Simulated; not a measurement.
# The crystal structure of BaHfS₃

BaHfS₃ (space group Pnma, No. 62), with a = 7.059 Å, b = 9.960 Å and c = 7.012 Å. Cell and atoms were relaxed with r²SCAN.

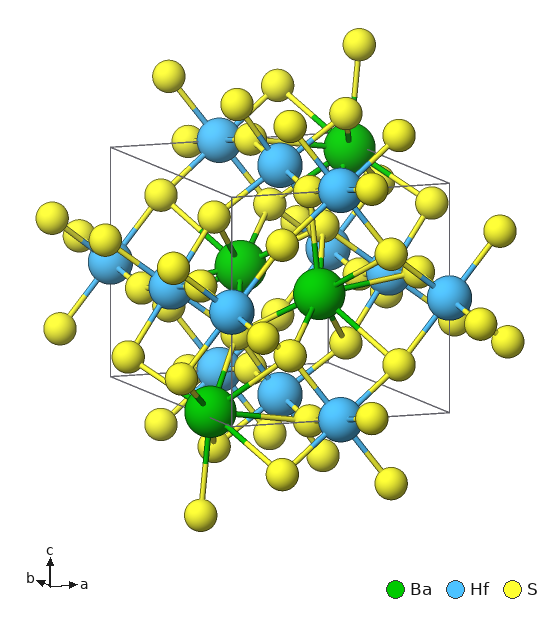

Thin lines mark the conventional cell. Atoms beyond the cell are drawn where they complete the neighbours of those inside.

## Questions

1. How many S atoms surround each Ba, and how far away?
2. How many S atoms surround each Hf, and how are they arranged?

## Answers

1. Eight S, four at 3.16–3.25 Å and four at 3.39–3.43 Å.
2. Six S, at the corners of an octahedron, 2.52–2.53 Å away.

Whether BaHfS₃ takes this structure at room conditions isn't tested here.

The run (cell relaxation, r2SCAN, BaHfS3, 20 atoms, k-mesh 4×3×4, cutoff 500 eV) took 3.2 min on 4 threads of Arm Neoverse V1, shared host.
